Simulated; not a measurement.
# ZnSiAs₂: crystal structure

ZnSiAs₂ in the tetragonal space group I4̄2d, with a = 5.531 Å and c = 10.832 Å. The picture shows the structure after relaxing cell and atoms with LDA.

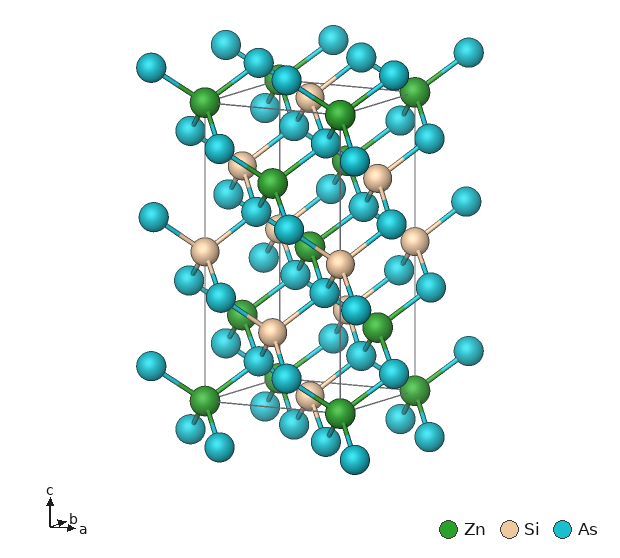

The frame is the conventional cell. Atoms beyond the cell are drawn where they complete the neighbours of those inside.

## Read from the plot

1. By how many As atoms is Zn surrounded, and in which shape?
2. How many As atoms surround each Si, and how are they arranged?
3. And seen from As: to which atoms is it bound?

## Answers

1. Four As, at the corners of a tetrahedron, 2.41 Å away.
2. Four As, at the corners of a regular tetrahedron, 2.35 Å away.
3. To two Si and two Zn.

The run says nothing on whether this crystal structure is the stable one.

Measured cost: 77 s on 4 threads of Arm Neoverse V2, shared host (cell relaxation, LDA, ZnSiAs2, 8 atoms, k-mesh 8×8×8, cutoff 420 eV).
